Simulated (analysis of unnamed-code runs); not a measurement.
# A hopping polaron: electron on Cr in Na₃CrF₆

In Na₃CrF₆ (P2₁/c) one electron was added, which traps itself on a Cr atom with the lattice distorted round it. The picture follows the energy (PBEsol+U, 80 atoms) while all atoms move in a straight line from the structure with the electron on one atom to that with it on another, 5.5 Å away, keeping the lowest state found at each point.

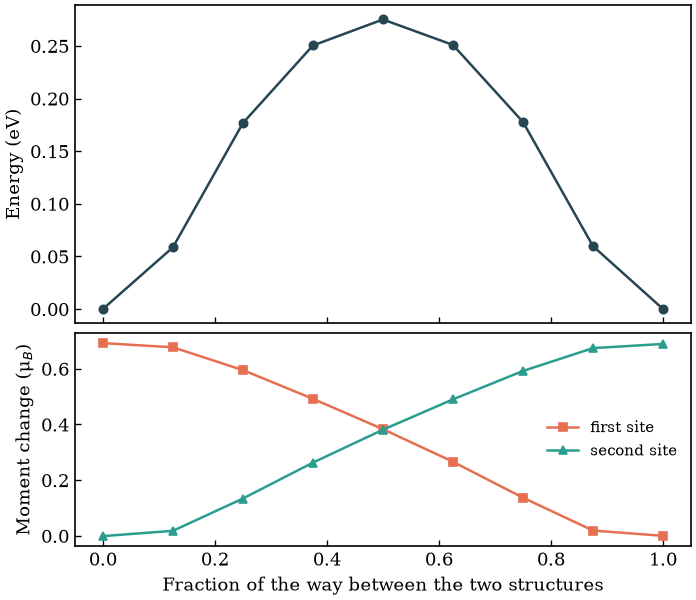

The energy rises to 0.28 eV halfway, and both ends are alike. At the start the electron sits on the first Cr atom, whose moment differs from that in the host by 0.69 μB; at the end it sits on the second. At the top both atoms share it (0.38 and 0.38 μB). The straight line between the structures isn't the lowest path, and only a few of its points were run, so this is a rough figure for the barrier. Both the trapping and the barrier depend on the U that was chosen. The host's structure is taken as given; whether Na₃CrF₆ has it at room conditions isn't tested.

Values given without a source come from calculations.

Measured cost of this study's runs, whether or not they are used above (PBEsol+U, spin-polarised, Na3CrF6, cutoff 420 eV), all on 4 threads of Arm Neoverse V2, shared host:

| run | atoms | charge | k-mesh | runs | wall time |
| --- | --- | --- | --- | --- | --- |
| cell relaxation | 20 | 0 | 6×5×4 | 1 | 5.5 min |
| relaxation of atoms | 80 | 0 | 1×1×1 | 1 | 74 s |
| relaxation of atoms | 80 | -1 | 1×1×1 | 2 | 5.4 to 5.7 min each |
| SCF, from a saved state | 80 | -1 | 1×1×1 | 10 | 32 to 58 s each |
| SCF | 80 | -1 | 1×1×1 | 1 | 50 s |

Each time is that of one step. Some steps read the files of earlier runs, which need not all be listed here.
